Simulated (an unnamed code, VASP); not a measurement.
## NiTe2 in two plane-wave programs

Aim: how closely do two programs agree when they are given the same cell, functional and k mesh?

Method: plane waves, with VASP 6.6.1 beside it; zone-centre phonons at PBE, DFT+U, in the unnamed code.

The database entry behind the starting cell is an old determination (1938), so it need not match the best structure at ambient conditions.

### 1. Starting point

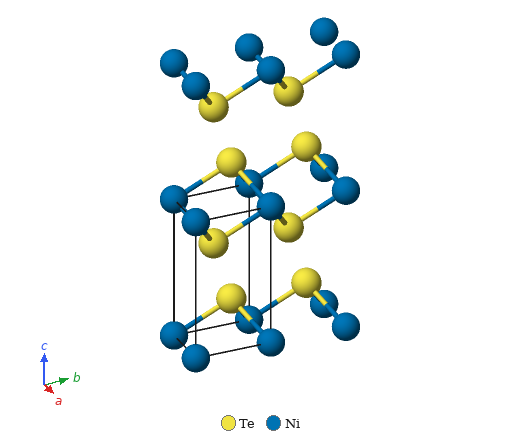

The starting structure, seen slightly off an axis (tellurium yellow, nickel blue). 1×2×2 cells are drawn. Bonds to atoms that aren't drawn are left out. Some periodic images of atoms are drawn too.

As a file:

```cif
data_structure
_symmetry_space_group_name_H-M 'P 1'
_symmetry_Int_Tables_number 1
_cell_length_a 3.8799
_cell_length_b 3.8799
_cell_length_c 5.3381
_cell_angle_alpha 90.000
_cell_angle_beta 90.000
_cell_angle_gamma 120.000
_cell_volume 69.59
loop_
_atom_site_label
_atom_site_type_symbol
_atom_site_fract_x
_atom_site_fract_y
_atom_site_fract_z
_atom_site_occupancy
Te1 Te 0.66667 0.33333 0.75000 1
Te2 Te 0.33333 0.66667 0.25000 1
Ni3 Ni 0.00000 0.00000 0.00000 1
```

### 2. VASP: zone-centre phonons, PBE, DFT+U

Second derivatives magnify differences that forces hide, and they need a tight electronic threshold.

Lines of VASP's logs that name or quote its potential files are left out.

Input file INCAR:

```
SYSTEM = NiTe2
PREC = Accurate
ENCUT = 450
EDIFF = 1E-08
NELM = 100
ISMEAR = 0
SIGMA = 0.05
LREAL = .FALSE.
ALGO = Normal
GGA = PE
NBANDS = 19
ISPIN = 2
MAGMOM = 0 0 1
LDAU = .TRUE.
LDAUTYPE = 2
LDAUL = -1 2
LDAUU = 0 6.2
LDAUJ = 0 0
LDAUPRINT = 1
LASPH = .TRUE.
LMAXMIX = 4
LORBIT = 11
LWAVE = .FALSE.
LCHARG = .FALSE.
KPAR = 4
IBRION = 6
NFREE = 2
POTIM = 0.015
NSW = 1
ISIF = 2
```

Input file POSCAR:

```
NiTe2
1.0
    3.8799340579      0.0000000000      0.0000000000
   -1.9399670290      3.3601214591      0.0000000000
    0.0000000000      0.0000000000      5.3380580004
Te Ni
2 1
Direct
    0.6666666667      0.3333333333      0.7499972745
    0.3333333333      0.6666666667      0.2500027255
    0.0000000000      0.0000000000      0.0000000000
```

Input file KPOINTS:

```
Automatic mesh
0
Gamma
10 10 6
0 0 0
```

PAW data sets: Te and Ni (PBE family, release 64).

Run with:

```console
> mpirun -np 4 vasp_std
```

Numbers of over 12 decimals in the logs are rounded to 6 here.

The program printed:

```text
[banner, memory and clock lines left out]
running    4 mpi-ranks, on    1 nodes
 distrk:  each k-point on    1 cores,    4 groups
 distr:  one band on    1 cores,    1 groups

 POSCAR found type information on POSCAR TeNi
 POSCAR found :  2 types and       3 ions
 LDA part: xc-table for (Slater+PW92), standard interpolation
 POSCAR, INCAR and KPOINTS ok, starting setup
 FFT: planning ... GRIDC
 FFT: planning ... GRID_SOFT
 FFT: planning ... GRID
 WAVECAR not read
 entering main loop
       N       E                     dE             d eps       ncg     rms          rms(c)
DAV:   1     0.112223671717E+03    0.11222E+03   -0.81249E+03  5488   0.929E+02
DAV:   2    -0.855163820018E+00   -0.11308E+03   -0.10855E+03  5792   0.213E+02
DAV:   3    -0.858488171271E+01   -0.77297E+01   -0.76205E+01  6583   0.661E+01
DAV:   4    -0.873789928187E+01   -0.15302E+00   -0.15282E+00  6689   0.868E+00
DAV:   5    -0.874164217548E+01   -0.37429E-02   -0.37427E-02  6579   0.137E+00    0.107E+01
DAV:   6    -0.882351624075E+01   -0.81874E-01   -0.12929E+00  6195   0.185E+01    0.602E+00
DAV:   7    -0.908431721370E+01   -0.26080E+00   -0.22594E+00  6895   0.300E+01    0.657E+00
DAV:   8    -0.879434643822E+01    0.28997E+00   -0.12708E+00  6046   0.216E+01    0.194E+00
DAV:   9    -0.882917102056E+01   -0.34825E-01   -0.90512E-02  7413   0.310E+00    0.106E+00
DAV:  10    -0.886222994520E+01   -0.33059E-01   -0.16278E-01  7942   0.559E+00    0.101E+00
DAV:  11    -0.887318880123E+01   -0.10959E-01   -0.57705E-02  8485   0.305E+00    0.823E-01
DAV:  12    -0.887336786302E+01   -0.17906E-03   -0.81067E-03  7832   0.101E+00    0.640E-01
DAV:  13    -0.887513896501E+01   -0.17711E-02   -0.53856E-03  7823   0.127E+00    0.477E-01
DAV:  14    -0.887592350124E+01   -0.78454E-03   -0.21926E-02  7662   0.273E+00    0.197E-01
[...]
DAV:  20    -0.887630905688E+01   -0.35142E-05   -0.23039E-05  7185   0.406E-02    0.138E-02
DAV:  21    -0.887630939411E+01   -0.33723E-06   -0.29614E-06  6869   0.332E-02    0.491E-03
DAV:  22    -0.887630937841E+01    0.15695E-07   -0.39017E-07  6331   0.465E-03    0.276E-03
DAV:  23    -0.887630933877E+01    0.39640E-07   -0.75093E-07  7568   0.103E-02    0.199E-03
DAV:  24    -0.887630937067E+01   -0.31896E-07   -0.44828E-07  7142   0.841E-03    0.126E-03
DAV:  25    -0.887630933929E+01    0.31379E-07   -0.19487E-08  4096   0.176E-03    0.515E-04
DAV:  26    -0.887630932655E+01    0.12739E-07   -0.46801E-09  2916   0.631E-04    0.240E-04
DAV:  27    -0.887630932769E+01   -0.11360E-08   -0.23334E-09  2898   0.375E-04
   1 F= -.88763093E+01 E0= -.88754742E+01  d E =-.167026E-02  mag=     0.4731
[... from here on, the cycles between the ionic steps are left out ...]
   2 F= -.88759904E+01 E0= -.88751488E+01  d E =-.168324E-02  mag=     0.4740
   3 F= -.88759905E+01 E0= -.88751488E+01  d E =-.168325E-02  mag=     0.4740
   4 F= -.88758219E+01 E0= -.88751202E+01  d E =-.140329E-02  mag=     0.4679
   5 F= -.88758384E+01 E0= -.88748988E+01  d E =-.187906E-02  mag=     0.4805
   6 F= -.88754849E+01 E0= -.88746488E+01  d E =-.167211E-02  mag=     0.4732
   7 F= -.88754849E+01 E0= -.88746488E+01  d E =-.167205E-02  mag=     0.4732
   8 F= -.88755412E+01 E0= -.88747049E+01  d E =-.167262E-02  mag=     0.4731
 Finite differences progress:
  Degree of freedom:   4/  4
  Displacement:        1/  2
  Total:               7/  8
 bond charge predicted
       N       E                     dE             d eps       ncg     rms          rms(c)
DAV:   1    -0.886979680409E+01    0.57444E-02   -0.43880E+00  5646   0.121E+01    0.605E-01
DAV:   2    -0.887391701701E+01   -0.41202E-02   -0.27206E-02  5747   0.138E+00    0.323E-01
DAV:   3    -0.887536071589E+01   -0.14437E-02   -0.18099E-03  5942   0.707E-01    0.164E-01
DAV:   4    -0.887546778294E+01   -0.10707E-03   -0.97056E-04  6240   0.645E-01    0.119E-01
DAV:   5    -0.887553008724E+01   -0.62304E-04   -0.42323E-04  6083   0.379E-01    0.343E-02
DAV:   6    -0.887554098257E+01   -0.10895E-04   -0.56589E-05  6776   0.108E-01    0.143E-02
DAV:   7    -0.887554144519E+01   -0.46262E-06   -0.34366E-06  6208   0.140E-02    0.719E-03
DAV:   8    -0.887554123116E+01    0.21404E-06   -0.61366E-07  6252   0.927E-03    0.311E-03
DAV:   9    -0.887554124021E+01   -0.90533E-08   -0.11312E-07  6305   0.411E-03    0.115E-03
DAV:  10    -0.887554124253E+01   -0.23224E-08   -0.87227E-09  3175   0.716E-04
   9 F= -.88755412E+01 E0= -.88747049E+01  d E =-.167261E-02  mag=     0.4731
 Finite differences progress:
  Degree of freedom:   4/  4
  Displacement:        2/  2
  Total:               8/  8
```

Hardware: 4 MPI ranks of AMD EPYC 7R43 (Zen 3), shared host.

OUTCAR, selected parts (step 2):

```text
ion  position               nearest neighbor table
   1  0.667  0.333  0.750-   3 2.61   3 2.61   3 2.61   2 3.48   2 3.48   2 3.48   2 3.48   2 3.48
                             2 3.48
   2  0.333  0.667  0.250-   3 2.61   3 2.61   3 2.61   1 3.48   1 3.48   1 3.48   1 3.48   1 3.48
                             1 3.48
   3  0.000  0.000  0.000-   1 2.61   2 2.61   2 2.61   1 2.61   1 2.61   2 2.61

  LATTYP: Found a hexagonal cell.
 ALAT       =     3.8799340579
 C/A-ratio  =     1.3758115269

 Subroutine GETGRP returns: Found 12 space group operations
 (whereof 12 operations were pure point group operations)

The static configuration has the point symmetry D_3d.

 Found     72 irreducible k-points:

   k-points           NKPTS =     72   k-points in BZ     NKDIM =     72   number of bands    NBANDS=     19

   dimension x,y,z NGX =    28 NGY =   28 NGZ =   40
   dimension x,y,z NGXF=    56 NGYF=   56 NGZF=   80

   ENCUT  =  450.0 eV  33.07 Ry    5.75 a.u.   6.71  6.71  9.23*2*pi/ulx,y,z

   NELECT =      22.0000    total number of electrons

 k-points in reciprocal lattice and weights: Automatic mesh
   0.00000000  0.00000000  0.00000000       0.002
   0.10000000  0.00000000  0.00000000       0.010
   0.20000000  0.00000000  0.00000000       0.010
   0.30000000 -0.00000000  0.00000000       0.010
   0.40000000  0.00000000  0.00000000       0.010
   0.50000000  0.00000000  0.00000000       0.005
   0.10000000  0.10000000  0.00000000       0.010
   0.20000000  0.10000000  0.00000000       0.020
   0.30000000  0.10000000  0.00000000       0.020
[...]
0.40000000  0.20000000  0.50000000       0.010
   0.30000000  0.30000000  0.50000000       0.010

atom =   3  type =  2  l = 2

 onsite density matrix

spin component  1

  0.9353  0.0000  0.0000  0.0190 -0.0000
  0.0000  0.9254 -0.0000 -0.0000  0.0190
  0.0000 -0.0000  0.9479  0.0000 -0.0000
  0.0190 -0.0000  0.0000  0.9254 -0.0000
 -0.0000  0.0190 -0.0000 -0.0000  0.9353
[...]
16      14.2074      0.00000
    ...

 k-point     5 :       0.4000    0.0000    0.0000
  band No.  band energies     occupation
    ...
      8       4.1325      1.00000
      9       4.3747      1.00000
     10       5.2782      1.00000
     11       5.3084      1.00000
     12       7.5049      0.99994
     13       9.2556      0.00000
     14      10.9749      0.00000
     15      13.6777      0.00000
     16      13.7848      0.00000
     17      14.2169      0.00000
    ...

 k-point     6 :       0.5000    0.0000    0.0000
  band No.  band energies     occupation
    ...
      8       4.2690      1.00000
      9       4.4377      1.00000
     10       4.6270      1.00000
     11       5.0999      1.00000
     12       7.0737      1.00000
     13       9.2467      0.00000
     14      10.8405      0.00000
     15      13.5469      0.00000
     16      13.6383      0.00000
     17      14.1074      0.00000
    ...

 spin component 2
 k-point     1 :       0.0000    0.0000    0.0000
  band No.  band energies     occupation
    ...
      4       3.6988      1.00000
      5       3.6988      1.00000
      6       4.6904      1.00000
      7       5.3049      1.00000
      8       5.3049      1.00000
      9       8.0942      0.00000
     10       8.0942      0.00000
     11       9.0355      0.00000
     12       9.0355      0.00000
     13       9.9630      0.00000
    ...

 k-point     2 :       0.1000    0.0000    0.0000
  band No.  band energies     occupation
    ...
      6       4.6720      1.00000
      7       5.2359      1.00000
      8       5.2690      1.00000
      9       7.1484      1.00000
     10       7.6162      0.75382
     11       8.7314      0.00000
     12       9.3978      0.00000
     13       9.9012      0.00000
     14      12.1868      0.00000
     15      13.4546      0.00000
    ...

 k-point     3 :       0.2000    0.0000    0.0000
  band No.  band energies     occupation
    ...
      6       4.5922      1.00000
      7       5.0412      1.00000
      8       5.1785      1.00000
      9       5.7931      1.00000
     10       6.8867      1.00000
     11       7.9422      0.00000
     12       9.5981      0.00000
     13       9.7879      0.00000
     14      12.1369      0.00000
     15      14.0956      0.00000
    ...

 k-point     4 :       0.3000   -0.0000    0.0000
  band No.  band energies     occupation
    ...
      7       4.7682      1.00000
      8       5.0264      1.00000
      9       5.0783      1.00000
     10       6.2382      1.00000
     11       7.0834      1.00000
     12       9.0375      0.00000
     13       9.9707      0.00000
     14      11.4463      0.00000
     15      14.1185      0.00000
     16      14.2316      0.00000
    ...

  Total        0.0048329      0.0048329      0.0038695     -0.0000000      0.0000000     -0.0000000
  in kB        0.1112641      0.1112641      0.0890852     -0.0000000      0.0000000     -0.0000000
  external PRESSURE =       0.1038711 kB  Pullay stress =       0.0000000 kB

  energy-cutoff  :      450.00
  volume of cell :       69.59
      direct lattice vectors                 reciprocal lattice vectors
     3.879934058  0.000000000  0.000000000     0.257736339  0.148804145  0.000000000
    -1.939967029  3.360121459  0.000000000     0.000000000  0.297608290  0.000000000
     0.000000000  0.000000000  5.338058000     0.000000000  0.000000000  0.187334045

 POSITION                                       TOTAL-FORCE (eV/Angst)
 -----------------------------------------------------------------------------------
      1.93997      1.12004      4.00353         0.000000      0.000000     -0.052111
     -0.00000      2.24008      1.33453         0.000000      0.000000     -0.050814
      0.00000      0.00000     -0.01500        -0.000000      0.000000      0.102925
 -----------------------------------------------------------------------------------
    total drift:                               -0.000001      0.000000     -0.000749

  FREE ENERGIE OF THE ION-ELECTRON SYSTEM (eV)
  ---------------------------------------------------
  free  energy   TOTEN  =        -8.8755412425 eV

  energy  without entropy=       -8.8738686339  energy(sigma->0) =       -8.87470494

 Eigenvectors and eigenvalues of the dynamical matrix
 ----------------------------------------------------

   1 f  =    6.120903 THz    38.458769 2PiTHz  204.171351 cm-1    25.314010 meV
             X         Y         Z           dx          dy          dz
      1.939967  1.120040  4.003529     0.282050   -0.117091    0.000000
     -0.000000  2.240081  1.334529     0.282050   -0.117091    0.000000
      0.000000  0.000000  0.000000    -0.833000    0.345813   -0.000000

   2 f  =    6.120903 THz    38.458769 2PiTHz  204.171351 cm-1    25.314010 meV
             X         Y         Z           dx          dy          dz
      1.939967  1.120040  4.003529     0.117091    0.282050   -0.000000
     -0.000000  2.240081  1.334529     0.117091    0.282050   -0.000000
      0.000000  0.000000  0.000000    -0.345813   -0.833000    0.000000

   3 f  =    5.930830 THz    37.264501 2PiTHz  197.831180 cm-1    24.527929 meV
             X         Y         Z           dx          dy          dz
      1.939967  1.120040  4.003529    -0.000000   -0.000000   -0.306332
     -0.000000  2.240081  1.334529    -0.000000   -0.000000   -0.306332
      0.000000  0.000000  0.000000     0.000000    0.000000    0.901289

   4 f  =    3.126253 THz    19.642825 2PiTHz  104.280567 cm-1    12.929137 meV
             X         Y         Z           dx          dy          dz
      1.939967  1.120040  4.003529    -0.000000   -0.000000   -0.707107
     -0.000000  2.240081  1.334529    -0.000000    0.000000    0.707107
      0.000000  0.000000  0.000000    -0.000000   -0.000000    0.000000

   5 f  =    1.971471 THz    12.387118 2PiTHz   65.761198 cm-1     8.153346 meV
             X         Y         Z           dx          dy          dz
      1.939967  1.120040  4.003529    -0.653069    0.271111   -0.000000
     -0.000000  2.240081  1.334529     0.653069   -0.271111    0.000000
      0.000000  0.000000  0.000000     0.000000   -0.000000    0.000000

   6 f  =    1.971471 THz    12.387118 2PiTHz   65.761198 cm-1     8.153346 meV
             X         Y         Z           dx          dy          dz
      1.939967  1.120040  4.003529     0.271111    0.653069   -0.000000
     -0.000000  2.240081  1.334529    -0.271111   -0.653069    0.000000
      0.000000  0.000000  0.000000    -0.000000    0.000000   -0.000000

   7 f/i=    0.003547 THz     0.022289 2PiTHz    0.118331 cm-1     0.014671 meV
             X         Y         Z           dx          dy          dz
      1.939967  1.120040  4.003529    -0.083624    0.632254    0.000000
     -0.000000  2.240081  1.334529    -0.083624    0.632254    0.000000
      0.000000  0.000000  0.000000    -0.056629    0.428156    0.000000

   8 f/i=    0.003547 THz     0.022289 2PiTHz    0.118331 cm-1     0.014671 meV
             X         Y         Z           dx          dy          dz
      1.939967  1.120040  4.003529     0.632254    0.083624    0.000000
     -0.000000  2.240081  1.334529     0.632254    0.083624    0.000000
      0.000000  0.000000  0.000000     0.428156    0.056629    0.000000

   9 f/i=    0.005336 THz     0.033528 2PiTHz    0.177996 cm-1     0.022069 meV
             X         Y         Z           dx          dy          dz
      1.939967  1.120040  4.003529    -0.000000   -0.000000    0.637307
     -0.000000  2.240081  1.334529    -0.000000   -0.000000    0.637307
      0.000000  0.000000  0.000000    -0.000000   -0.000000    0.433219

 ELASTIC MODULI CONTR FROM IONIC RELAXATION (kBar)
 Direction    XX          YY          ZZ          XY          YZ          ZX
 --------------------------------------------------------------------------------
 XX         -77.9337     22.1212    -71.8807      0.0000     74.5964     -0.0000
 YY          22.1212    -77.9337    -71.8807      0.0000    -74.5964      0.0000
 ZZ         -71.8807    -71.8807   -185.1495      0.0000     -0.0000      0.0000
 XY           0.0000      0.0000      0.0000    -50.0274      0.0000     74.6010
 YZ          74.5964    -74.5964     -0.0000      0.0000   -111.2313      0.0000
 ZX          -0.0000      0.0000      0.0000     74.6010      0.0000   -111.2452
 --------------------------------------------------------------------------------

 total charge
# of ion       s       p       d       tot
------------------------------------------
    1        1.403   1.867   0.051   3.320
    2        1.403   1.867   0.051   3.320
    3        0.410   0.454   8.570   9.434
--------------------------------------------------
tot          3.216   4.187   8.671  16.074

 magnetization (x)
# of ion       s       p       d       tot
------------------------------------------
    1        0.006  -0.096  -0.000  -0.089
    2        0.006  -0.096  -0.000  -0.089
    3        0.003  -0.005   0.739   0.737
--------------------------------------------------
tot          0.016  -0.196   0.739   0.558

[... 2 further parts left out ...]
```

CONTCAR:

```
NiTe2
   1.00000000000000
     3.8799340578999999    0.0000000000000000    0.0000000000000000
    -1.9399670290000000    3.3601214591000002    0.0000000000000000
     0.0000000000000000    0.0000000000000000    5.3380580004000002
  Te              Ni
     2     1
Direct
     0.6666666667000030    0.3333333332999970    0.7499972744999965
     0.3333333332999970    0.6666666667000030    0.2500027255000035
     0.0000000000000000    0.0000000000000000   -0.0028100106815767
```

(Part 1 of 2 ends here.)

[Lines on the potential files, build, host, timing and source positions are cut from VASP's logs without a mark.]

[Logs are printed without paths, hosts, clocks, repeated set-up lines and the standing remarks that a program may print on its own settings, such as how far it seeks lower states.]

[Hosts, paths, dates, database ids (printed as entryN), source tags and the programs' standing remarks are cut or masked in the printed files.]
